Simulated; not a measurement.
# Vibrational modes of BaO

BaO in the hexagonal space group P6₃/mmc, a = 3.703 Å and c = 6.472 Å. Drawn is one of the zone-centre modes. The arrows give direction and relative size of each atom's displacement. Modes computed with LDA by linear response (a plane-wave cutoff of 420 eV and 9 × 9 × 4 k-points), at the computed lattice constants.

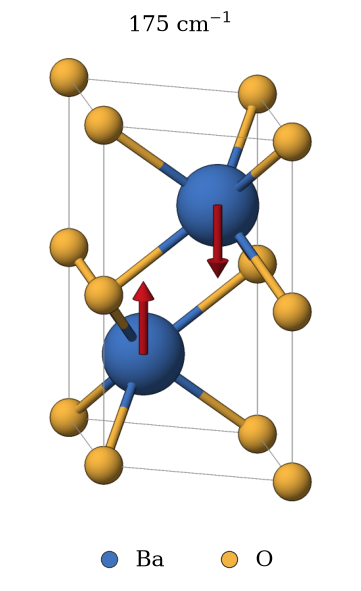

The mode at 175 cm⁻¹: only Ba atoms move. It absorbs no infrared light.

BaO normally takes another structure (Fm3̄m).

Cost of the run (DFPT phonons, LDA, BaO, 4 atoms, k-mesh 9×9×4, cutoff 420 eV): 83 s of wall time on 2 threads of Arm Neoverse V2, shared host.
